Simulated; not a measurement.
**SiCF (doublet): PBE, BLYP, r2SCAN, B97M-V, PBE0, B3LYP, wB97M-V over vertical spin and charge gaps, def2-QZVPP**

How well do these functionals follow the top wave-function level for SiCF (doublet) over vertical spin and charge gaps?

The runs use an electronic-structure code, Gaussian basis; def2-QZVPP, all electrons in the functionals.

The runs, in order: PBE, BLYP, r2SCAN, B97M-V, PBE0, B3LYP, wB97M-V, at charge 0, doublet; charge 0, quartet; charge 1, singlet; charge 1, triplet.

2 further runs of the same task are left out: 2 set aside as unsound or not needed. Runs told in other sessions of the task aren't counted.

## (1) The system

The geometry is a PBE0/def2-TZVP stationary point (not a proven minimum).

3 atoms, charge 0, spin multiplicity 2.

Atoms are counted from 1 here; the program's logs count them from 0.

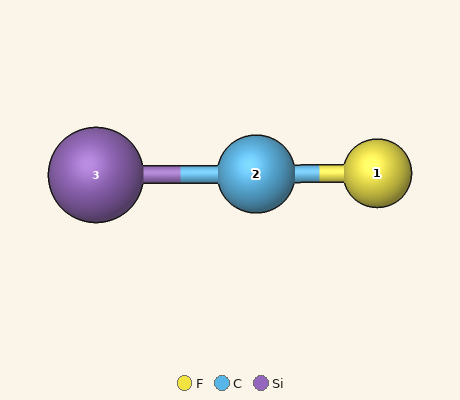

The structure; fluorine yellow, carbon blue, silicon purple; atoms are numbered from 1 in the order of the file.

No dispersion term is added; B97M-V, wB97M-V hold VV10 nonlocal correlation. B3LYP takes the VWN-RPA correlation.

The geometry shown and the zero of energy belong to the point charge 0, doublet. The yardstick, UCCSD(T), and other wave-function levels (R restricted, U unrestricted, valence and pair active spaces) come from earlier runs.

## (2) PBE, charge 0, doublet

The input, in.yaml:

```yaml
crystal:
  periodic: [false, false, false]
  atoms:
    - {symbol: F, position_ang: [0.000000, 0.000000, -1.413044]}
    - {symbol: C, position_ang: [0.000000, 0.000000, -0.136834]}
    - {symbol: Si, position_ang: [0.000000, 0.000000, 1.549877]}
basis:
  gaussian: {orbitals: "def2-QZVPP.json"}
magnetization: {spin_polarized: true, initial_magnetization: 1}
hamiltonian: {xc: {name: PBE}}
output: {orbitals: {seedname: orbitals}}
```

Command:

```sh
dft run in.yaml --threads 1 --pin off --events-out ev --progress --plain --max-ram 2393MiB
```

Standard output, shortened:

```text
Functional definition: PBE
  name "PBE"
  cite "Perdew, Burke & Ernzerhof, Phys. Rev. Lett. 77, 3865 (1996) doi:10.1103/PhysRevLett.77.3865"
  parent pbe
[...]
707 factors; their error is unknown
[...]
mean field -11621.75880995 eV, -427.0917587547 hartree, gradient 3.3e-5 eV, S^2 0.755055; 1 other end points of the search recorded, 0 dependent functions left out
reference -11621.75884279 eV, -427.0917599613 hartree; 15, 14 occupied and 169, 170 virtual orbitals, 707 factors
Total energy: -11621.75884279 eV, -427.0917599613 hartree
```

It took 6 s on 1 thread of Arm Neoverse V2, shared host; peak memory 0.29 GiB.

From the report: ⟨S²⟩ of the determinant 0.755 (pure doublet: 0.75).

## (3) PBE, charge 0, quartet

in.yaml: that of step 2 with these lines changed.

```diff
@@ -8,3 +8,3 @@
   gaussian: {orbitals: "def2-QZVPP.json"}
-magnetization: {spin_polarized: true, initial_magnetization: 1}
+magnetization: {spin_polarized: true, initial_magnetization: 3}
 hamiltonian: {xc: {name: PBE}}
```

The command is unchanged.

Standard output, shortened:

```text
Functional definition: PBE
  name "PBE"
  cite "Perdew, Burke & Ernzerhof, Phys. Rev. Lett. 77, 3865 (1996) doi:10.1103/PhysRevLett.77.3865"
  parent pbe
[...]
707 factors; their error is unknown
[...]
mean field -11618.82929030 eV, -426.9841008933 hartree, gradient 4.2e-5 eV, S^2 3.766293; 10 other end points of the search recorded, 0 dependent functions left out
reference -11618.82932570 eV, -426.9841021943 hartree; 16, 13 occupied and 168, 171 virtual orbitals, 707 factors
Total energy: -11618.82932570 eV, -426.9841021943 hartree
```

Run time: 18 s. Hardware: 1 thread of Arm Neoverse V2, shared host; peak memory 0.35 GiB.

From the report: ⟨S²⟩ of the determinant 3.766 (pure quartet: 3.75).

From charge 0, doublet: +282.7 kJ/mol.

## (4) PBE, charge 1, singlet

in.yaml: that of step 3 with these lines changed.

```diff
@@ -8,3 +8,4 @@
   gaussian: {orbitals: "def2-QZVPP.json"}
-magnetization: {spin_polarized: true, initial_magnetization: 3}
+total_charge: 1
+magnetization: {spin_polarized: true, initial_magnetization: 0}
 hamiltonian: {xc: {name: PBE}}
```

Launched as before.

Standard output, shortened:

```text
Functional definition: PBE
  name "PBE"
  cite "Perdew, Burke & Ernzerhof, Phys. Rev. Lett. 77, 3865 (1996) doi:10.1103/PhysRevLett.77.3865"
  parent pbe
[...]
707 factors; their error is unknown
[...]
mean field -11612.71507583 eV, -426.7594076557 hartree, gradient 1.8e-5 eV, S^2 1.005332; 9 other end points of the search recorded, 0 dependent functions left out
reference -11612.71511118 eV, -426.7594089550 hartree; 14, 14 occupied and 170, 170 virtual orbitals, 707 factors
Total energy: -11612.71511118 eV, -426.7594089550 hartree
```

It took 20 s on 1 thread of Arm Neoverse V2, shared host; peak memory 0.36 GiB.

From the report: ⟨S²⟩ of the determinant 1.005 (pure singlet: 0.00). The determinant of PBE (⟨S²⟩ 1.01) is far from a pure spin state, so its energy mixes those of several spin states; that is harmless only where they are near-degenerate.

From charge 0, doublet: +872.6 kJ/mol.

## (5) PBE, charge 1, triplet

in.yaml: that of step 4 with these lines changed.

```diff
@@ -9,3 +9,3 @@
 total_charge: 1
-magnetization: {spin_polarized: true, initial_magnetization: 0}
+magnetization: {spin_polarized: true, initial_magnetization: 2}
 hamiltonian: {xc: {name: PBE}}
```

Same command.

Standard output, shortened:

```text
Functional definition: PBE
  name "PBE"
  cite "Perdew, Burke & Ernzerhof, Phys. Rev. Lett. 77, 3865 (1996) doi:10.1103/PhysRevLett.77.3865"
  parent pbe
[...]
707 factors; their error is unknown
[...]
mean field -11612.99231300 eV, -426.7695959339 hartree, gradient 4.4e-5 eV, S^2 2.009902; 2 other end points of the search recorded, 0 dependent functions left out
reference -11612.99234949 eV, -426.7695972750 hartree; 15, 13 occupied and 169, 171 virtual orbitals, 707 factors
Total energy: -11612.99234949 eV, -426.7695972750 hartree
```

It took 8 s on 1 thread of Arm Neoverse V2, shared host; peak memory 0.3 GiB.

From the report: ⟨S²⟩ of the determinant 2.010 (pure triplet: 2.00).

From charge 0, doublet: +845.8 kJ/mol.

## (6) BLYP, charge 0, doublet

in.yaml: that of step 5 with these lines changed.

```diff
@@ -8,5 +8,3 @@
   gaussian: {orbitals: "def2-QZVPP.json"}
-total_charge: 1
-magnetization: {spin_polarized: true, initial_magnetization: 2}
-hamiltonian: {xc: {name: PBE}}
-output: {orbitals: {seedname: orbitals}}
+magnetization: {spin_polarized: true, initial_magnetization: 1}
+hamiltonian: {xc: {name: BLYP}}
```

The command is unchanged.

Standard output, shortened:

```text
Functional definition: BLYP
  name "BLYP"
  cite "Becke, Phys. Rev. A 38, 3098 (1988) doi:10.1103/PhysRevA.38.3098"
  cite "Lee, Yang & Parr, Phys. Rev. B 37, 785 (1988) doi:10.1103/PhysRevB.37.785"
[...]
707 factors; their error is unknown
[...]
mean field -11629.37428627 eV, -427.3716223476 hartree, gradient 2.5e-5 eV, S^2 0.754177; 1 other end points of the search recorded, 0 dependent functions left out
reference -11629.37453627 eV, -427.3716315349 hartree; 15, 14 occupied and 169, 170 virtual orbitals, 707 factors
Total energy: -11629.37453627 eV, -427.3716315349 hartree
```

Run time: 5.5 s. Hardware: 1 thread of Arm Neoverse V2, shared host; peak memory 0.28 GiB.

From the report: ⟨S²⟩ of the determinant 0.754 (pure doublet: 0.75).

## (7) BLYP, charge 0, quartet

in.yaml: that of step 6 with these lines changed.

```diff
@@ -8,3 +8,3 @@
   gaussian: {orbitals: "def2-QZVPP.json"}
-magnetization: {spin_polarized: true, initial_magnetization: 1}
+magnetization: {spin_polarized: true, initial_magnetization: 3}
 hamiltonian: {xc: {name: BLYP}}
```

Same command.

Standard output, shortened:

```text
Functional definition: BLYP
  name "BLYP"
  cite "Becke, Phys. Rev. A 38, 3098 (1988) doi:10.1103/PhysRevA.38.3098"
  cite "Lee, Yang & Parr, Phys. Rev. B 37, 785 (1988) doi:10.1103/PhysRevB.37.785"
[...]
707 factors; their error is unknown
[...]
mean field -11626.35899222 eV, -427.2608123348 hartree, gradient 3.9e-5 eV, S^2 3.762278; 9 other end points of the search recorded, 0 dependent functions left out
reference -11626.35924517 eV, -427.2608216306 hartree; 16, 13 occupied and 168, 171 virtual orbitals, 707 factors
Total energy: -11626.35924517 eV, -427.2608216306 hartree
```

Run time: 19 s. Hardware: 1 thread of Arm Neoverse V2, shared host; peak memory 0.35 GiB.

From the report: ⟨S²⟩ of the determinant 3.762 (pure quartet: 3.75).

From charge 0, doublet: +290.9 kJ/mol.

## (8) BLYP, charge 1, singlet

in.yaml: that of step 7 with these lines changed.

```diff
@@ -8,3 +8,4 @@
   gaussian: {orbitals: "def2-QZVPP.json"}
-magnetization: {spin_polarized: true, initial_magnetization: 3}
+total_charge: 1
+magnetization: {spin_polarized: true, initial_magnetization: 0}
 hamiltonian: {xc: {name: BLYP}}
```

The command is unchanged.

Standard output, shortened:

```text
Functional definition: BLYP
  name "BLYP"
  cite "Becke, Phys. Rev. A 38, 3098 (1988) doi:10.1103/PhysRevA.38.3098"
  cite "Lee, Yang & Parr, Phys. Rev. B 37, 785 (1988) doi:10.1103/PhysRevB.37.785"
[...]
707 factors; their error is unknown
[...]
mean field -11620.49899970 eV, -427.0454615818 hartree, gradient 1.9e-5 eV, S^2 1.004174; 9 other end points of the search recorded, 0 dependent functions left out
reference -11620.49926164 eV, -427.0454712080 hartree; 14, 14 occupied and 170, 170 virtual orbitals, 707 factors
Total energy: -11620.49926164 eV, -427.0454712080 hartree
```

Wall time 20 s (1 thread of Arm Neoverse V2, shared host); peak memory 0.36 GiB.

From the report: ⟨S²⟩ of the determinant 1.004 (pure singlet: 0.00). The determinant of BLYP (⟨S²⟩ 1.00) is far from a pure spin state, so its energy mixes those of several spin states; that is harmless only where they are near-degenerate.

From charge 0, doublet: +856.3 kJ/mol.

## (9) BLYP, charge 1, triplet

in.yaml: that of step 8 with these lines changed.

```diff
@@ -9,3 +9,3 @@
 total_charge: 1
-magnetization: {spin_polarized: true, initial_magnetization: 0}
+magnetization: {spin_polarized: true, initial_magnetization: 2}
 hamiltonian: {xc: {name: BLYP}}
```

Launched as before.

Standard output, shortened:

```text
Functional definition: BLYP
  name "BLYP"
  cite "Becke, Phys. Rev. A 38, 3098 (1988) doi:10.1103/PhysRevA.38.3098"
  cite "Lee, Yang & Parr, Phys. Rev. B 37, 785 (1988) doi:10.1103/PhysRevB.37.785"
[...]
707 factors; their error is unknown
[...]
mean field -11620.72919478 eV, -427.0539210950 hartree, gradient 1.1e-5 eV, S^2 2.007436; 2 other end points of the search recorded, 0 dependent functions left out
reference -11620.72945721 eV, -427.0539307392 hartree; 15, 13 occupied and 169, 171 virtual orbitals, 707 factors
Total energy: -11620.72945721 eV, -427.0539307392 hartree
```

It took 8.5 s on 1 thread of Arm Neoverse V2, shared host; peak memory 0.3 GiB.

From the report: ⟨S²⟩ of the determinant 2.007 (pure triplet: 2.00).

From charge 0, doublet: +834.1 kJ/mol.

## (10) r2SCAN, charge 0, doublet

in.yaml: that of step 9 with these lines changed.

```diff
@@ -8,4 +8,3 @@
   gaussian: {orbitals: "def2-QZVPP.json"}
-total_charge: 1
-magnetization: {spin_polarized: true, initial_magnetization: 2}
-hamiltonian: {xc: {name: BLYP}}
+magnetization: {spin_polarized: true, initial_magnetization: 1}
+hamiltonian: {xc: {name: r2SCAN}}
```

Same command.

Standard output, shortened:

```text
Functional definition: r2SCAN
  name "r2SCAN"
  cite "Furness, Kaplan, Ning, Perdew & Sun, J. Phys. Chem. Lett. 11, 8208 (2020) doi:10.1021/acs.jpclett.0c02405"
  cite "Furness, Kaplan, Ning, Perdew & Sun, J. Phys. Chem. Lett. 11, 9248 (2020) doi:10.1021/acs.jpclett.0c03077"
  parent r2scan
[...]
707 factors; their error is unknown
[...]
mean field -11626.95163362 eV, -427.2825915045 hartree, gradient 2.9e-5 eV, S^2 0.761985; 1 other end points of the search recorded, 0 dependent functions left out
reference -11626.95164790 eV, -427.2825920294 hartree; 15, 14 occupied and 169, 170 virtual orbitals, 707 factors
Total energy: -11626.95164790 eV, -427.2825920294 hartree
```

Wall time 12 s (1 thread of Arm Neoverse V2, shared host); peak memory 0.33 GiB.

From the report: ⟨S²⟩ of the determinant 0.762 (pure doublet: 0.75).

## (11) r2SCAN, charge 0, quartet

in.yaml: that of step 10 with these lines changed.

```diff
@@ -8,3 +8,3 @@
   gaussian: {orbitals: "def2-QZVPP.json"}
-magnetization: {spin_polarized: true, initial_magnetization: 1}
+magnetization: {spin_polarized: true, initial_magnetization: 3}
 hamiltonian: {xc: {name: r2SCAN}}
```

The command is unchanged.

Standard output, shortened:

```text
Functional definition: r2SCAN
  name "r2SCAN"
  cite "Furness, Kaplan, Ning, Perdew & Sun, J. Phys. Chem. Lett. 11, 8208 (2020) doi:10.1021/acs.jpclett.0c02405"
  cite "Furness, Kaplan, Ning, Perdew & Sun, J. Phys. Chem. Lett. 11, 9248 (2020) doi:10.1021/acs.jpclett.0c03077"
  parent r2scan
[...]
707 factors; their error is unknown
[...]
mean field -11624.16593800 eV, -427.1802190788 hartree, gradient 4.3e-5 eV, S^2 3.785260; 5 other end points of the search recorded, 0 dependent functions left out
reference -11624.16595217 eV, -427.1802195995 hartree; 16, 13 occupied and 168, 171 virtual orbitals, 707 factors
Total energy: -11624.16595217 eV, -427.1802195995 hartree
```

It took 22 s on 1 thread of Arm Neoverse V2, shared host; peak memory 0.35 GiB.

From the report: ⟨S²⟩ of the determinant 3.785 (pure quartet: 3.75).

From charge 0, doublet: +268.8 kJ/mol.

## (12) r2SCAN, charge 1, singlet

in.yaml: that of step 11 with these lines changed.

```diff
@@ -8,3 +8,4 @@
   gaussian: {orbitals: "def2-QZVPP.json"}
-magnetization: {spin_polarized: true, initial_magnetization: 3}
+total_charge: 1
+magnetization: {spin_polarized: true, initial_magnetization: 0}
 hamiltonian: {xc: {name: r2SCAN}}
```

Same command.

Standard output, shortened:

```text
Functional definition: r2SCAN
  name "r2SCAN"
  cite "Furness, Kaplan, Ning, Perdew & Sun, J. Phys. Chem. Lett. 11, 8208 (2020) doi:10.1021/acs.jpclett.0c02405"
  cite "Furness, Kaplan, Ning, Perdew & Sun, J. Phys. Chem. Lett. 11, 9248 (2020) doi:10.1021/acs.jpclett.0c03077"
  parent r2scan
[...]
707 factors; their error is unknown
[...]
mean field -11617.95039596 eV, -426.9518021218 hartree, gradient 3.2e-5 eV, S^2 1.011223; 4 other end points of the search recorded, 0 dependent functions left out
reference -11617.95040897 eV, -426.9518025999 hartree; 14, 14 occupied and 170, 170 virtual orbitals, 707 factors
Total energy: -11617.95040897 eV, -426.9518025999 hartree
```

It took 26 s on 1 thread of Arm Neoverse V2, shared host; peak memory 0.35 GiB.

From the report: ⟨S²⟩ of the determinant 1.011 (pure singlet: 0.00). The determinant of r2SCAN (⟨S²⟩ 1.01) is far from a pure spin state, so its energy mixes those of several spin states; that is harmless only where they are near-degenerate.

From charge 0, doublet: +868.5 kJ/mol.

## (13) r2SCAN, charge 1, triplet

in.yaml: that of step 12 with these lines changed.

```diff
@@ -9,3 +9,3 @@
 total_charge: 1
-magnetization: {spin_polarized: true, initial_magnetization: 0}
+magnetization: {spin_polarized: true, initial_magnetization: 2}
 hamiltonian: {xc: {name: r2SCAN}}
```

Same command.

Standard output, shortened:

```text
Functional definition: r2SCAN
  name "r2SCAN"
  cite "Furness, Kaplan, Ning, Perdew & Sun, J. Phys. Chem. Lett. 11, 8208 (2020) doi:10.1021/acs.jpclett.0c02405"
  cite "Furness, Kaplan, Ning, Perdew & Sun, J. Phys. Chem. Lett. 11, 9248 (2020) doi:10.1021/acs.jpclett.0c03077"
  parent r2scan
[...]
707 factors; their error is unknown
[...]
mean field -11618.18815256 eV, -426.9605395157 hartree, gradient 8.7e-5 eV, S^2 2.019524; 2 other end points of the search recorded, 0 dependent functions left out
reference -11618.18816604 eV, -426.9605400111 hartree; 15, 13 occupied and 169, 171 virtual orbitals, 707 factors
Total energy: -11618.18816604 eV, -426.9605400111 hartree
```

Run time: 17 s. Hardware: 1 thread of Arm Neoverse V2, shared host; peak memory 0.35 GiB.

From the report: ⟨S²⟩ of the determinant 2.020 (pure triplet: 2.00).

From charge 0, doublet: +845.5 kJ/mol.

## (14) B97M-V, charge 0, doublet

in.yaml: that of step 13 with these lines changed.

```diff
@@ -8,4 +8,3 @@
   gaussian: {orbitals: "def2-QZVPP.json"}
-total_charge: 1
-magnetization: {spin_polarized: true, initial_magnetization: 2}
-hamiltonian: {xc: {name: r2SCAN}}
+magnetization: {spin_polarized: true, initial_magnetization: 1}
+hamiltonian: {xc: {name: B97M-V}}
```

The command is unchanged.

Standard output, shortened:

```text
Functional definition: B97M-V
  name "B97M-V"
  cite "Mardirossian & Head-Gordon, J. Chem. Phys. 142, 074111 (2015) doi:10.1063/1.4907719"
  cite "Becke, J. Chem. Phys. 107, 8554 (1997) doi:10.1063/1.475007"
  cite "Vydrov & Van Voorhis, J. Chem. Phys. 133, 244103 (2010) doi:10.1063/1.3521275"
  # Of w^i u^j: cxij and so on, Table III.
[...]
  gx(w, u) = cx00 + cx01*u + cx02*u^2 + (cx10 + cx11*u)*w
[...]
  gos(w, u) = cos00 + cos01*u + cos03*u^3 + cos10*w + cos32*w^3*u^2
[...]
      + integral(e_c_pw_mod_opposite_spin*gos(b97_w_opposite, b97_u_opposite)) + vv10(b, c)
707 factors; their error is unknown
[...]
mean field -11626.39926535 eV, -427.2622923453 hartree, gradient 1.5e-5 eV, S^2 0.757924; 2 other end points of the search recorded, 0 dependent functions left out
reference -11626.39931315 eV, -427.2622941019 hartree; 15, 14 occupied and 169, 170 virtual orbitals, 707 factors
Total energy: -11626.39931315 eV, -427.2622941019 hartree
```

Run time: 22 s. Hardware: 1 thread of Arm Neoverse V2, shared host; peak memory 0.38 GiB.

From the report: ⟨S²⟩ of the determinant 0.758 (pure doublet: 0.75).

## (15) B97M-V, charge 0, quartet

in.yaml: that of step 14 with these lines changed.

```diff
@@ -8,3 +8,3 @@
   gaussian: {orbitals: "def2-QZVPP.json"}
-magnetization: {spin_polarized: true, initial_magnetization: 1}
+magnetization: {spin_polarized: true, initial_magnetization: 3}
 hamiltonian: {xc: {name: B97M-V}}
```

The command is unchanged.

Standard output, shortened:

```text
Functional definition: B97M-V
  name "B97M-V"
  cite "Mardirossian & Head-Gordon, J. Chem. Phys. 142, 074111 (2015) doi:10.1063/1.4907719"
  cite "Becke, J. Chem. Phys. 107, 8554 (1997) doi:10.1063/1.475007"
  cite "Vydrov & Van Voorhis, J. Chem. Phys. 133, 244103 (2010) doi:10.1063/1.3521275"
  # Of w^i u^j: cxij and so on, Table III.
[...]
  gx(w, u) = cx00 + cx01*u + cx02*u^2 + (cx10 + cx11*u)*w
[...]
  gos(w, u) = cos00 + cos01*u + cos03*u^3 + cos10*w + cos32*w^3*u^2
[...]
      + integral(e_c_pw_mod_opposite_spin*gos(b97_w_opposite, b97_u_opposite)) + vv10(b, c)
707 factors; their error is unknown
[...]
mean field -11623.44371542 eV, -427.1536778886 hartree, gradient 7.6e-5 eV, S^2 3.771376; 7 other end points of the search recorded, 0 dependent functions left out
reference -11623.44376524 eV, -427.1536797195 hartree; 16, 13 occupied and 168, 171 virtual orbitals, 707 factors
Total energy: -11623.44376524 eV, -427.1536797195 hartree
```

Wall time 42 s (1 thread of Arm Neoverse V2, shared host); peak memory 0.44 GiB.

From the report: ⟨S²⟩ of the determinant 3.771 (pure quartet: 3.75).

From charge 0, doublet: +285.2 kJ/mol.

## (16) B97M-V, charge 1, singlet

in.yaml: that of step 15 with these lines changed.

```diff
@@ -8,3 +8,4 @@
   gaussian: {orbitals: "def2-QZVPP.json"}
-magnetization: {spin_polarized: true, initial_magnetization: 3}
+total_charge: 1
+magnetization: {spin_polarized: true, initial_magnetization: 0}
 hamiltonian: {xc: {name: B97M-V}}
```

Launched as before.

Standard output, shortened:

```text
Functional definition: B97M-V
  name "B97M-V"
  cite "Mardirossian & Head-Gordon, J. Chem. Phys. 142, 074111 (2015) doi:10.1063/1.4907719"
  cite "Becke, J. Chem. Phys. 107, 8554 (1997) doi:10.1063/1.475007"
  cite "Vydrov & Van Voorhis, J. Chem. Phys. 133, 244103 (2010) doi:10.1063/1.3521275"
  # Of w^i u^j: cxij and so on, Table III.
[...]
  gx(w, u) = cx00 + cx01*u + cx02*u^2 + (cx10 + cx11*u)*w
[...]
  gos(w, u) = cos00 + cos01*u + cos03*u^3 + cos10*w + cos32*w^3*u^2
[...]
      + integral(e_c_pw_mod_opposite_spin*gos(b97_w_opposite, b97_u_opposite)) + vv10(b, c)
707 factors; their error is unknown
[...]
mean field -11617.29904588 eV, -426.9278654481 hartree, gradient 7.8e-5 eV, S^2 1.006285; 8 other end points of the search recorded, 0 dependent functions left out
reference -11617.29909786 eV, -426.9278673582 hartree; 14, 14 occupied and 170, 170 virtual orbitals, 707 factors
Total energy: -11617.29909786 eV, -426.9278673582 hartree
```

Wall time 50 s (1 thread of Arm Neoverse V2, shared host); peak memory 0.44 GiB.

From the report: ⟨S²⟩ of the determinant 1.006 (pure singlet: 0.00). The determinant of B97M-V (⟨S²⟩ 1.01) is far from a pure spin state, so its energy mixes those of several spin states; that is harmless only where they are near-degenerate.

From charge 0, doublet: +878.0 kJ/mol.

## (17) B97M-V, charge 1, triplet

in.yaml: that of step 16 with these lines changed.

```diff
@@ -9,3 +9,3 @@
 total_charge: 1
-magnetization: {spin_polarized: true, initial_magnetization: 0}
+magnetization: {spin_polarized: true, initial_magnetization: 2}
 hamiltonian: {xc: {name: B97M-V}}
```

The command is unchanged.

Standard output, shortened:

```text
Functional definition: B97M-V
  name "B97M-V"
  cite "Mardirossian & Head-Gordon, J. Chem. Phys. 142, 074111 (2015) doi:10.1063/1.4907719"
  cite "Becke, J. Chem. Phys. 107, 8554 (1997) doi:10.1063/1.475007"
  cite "Vydrov & Van Voorhis, J. Chem. Phys. 133, 244103 (2010) doi:10.1063/1.3521275"
  # Of w^i u^j: cxij and so on, Table III.
[...]
  gx(w, u) = cx00 + cx01*u + cx02*u^2 + (cx10 + cx11*u)*w
[...]
  gos(w, u) = cos00 + cos01*u + cos03*u^3 + cos10*w + cos32*w^3*u^2
[...]
      + integral(e_c_pw_mod_opposite_spin*gos(b97_w_opposite, b97_u_opposite)) + vv10(b, c)
707 factors; their error is unknown
[...]
mean field -11617.64729428 eV, -426.9406633407 hartree, gradient 6.2e-5 eV, S^2 2.014062; 2 other end points of the search recorded, 0 dependent functions left out
reference -11617.64734739 eV, -426.9406652926 hartree; 15, 13 occupied and 169, 171 virtual orbitals, 707 factors
Total energy: -11617.64734739 eV, -426.9406652926 hartree
```

It took 23 s on 1 thread of Arm Neoverse V2, shared host; peak memory 0.4 GiB.

From the report: ⟨S²⟩ of the determinant 2.014 (pure triplet: 2.00).

From charge 0, doublet: +844.4 kJ/mol.

(Continued in part 2 of 2.)
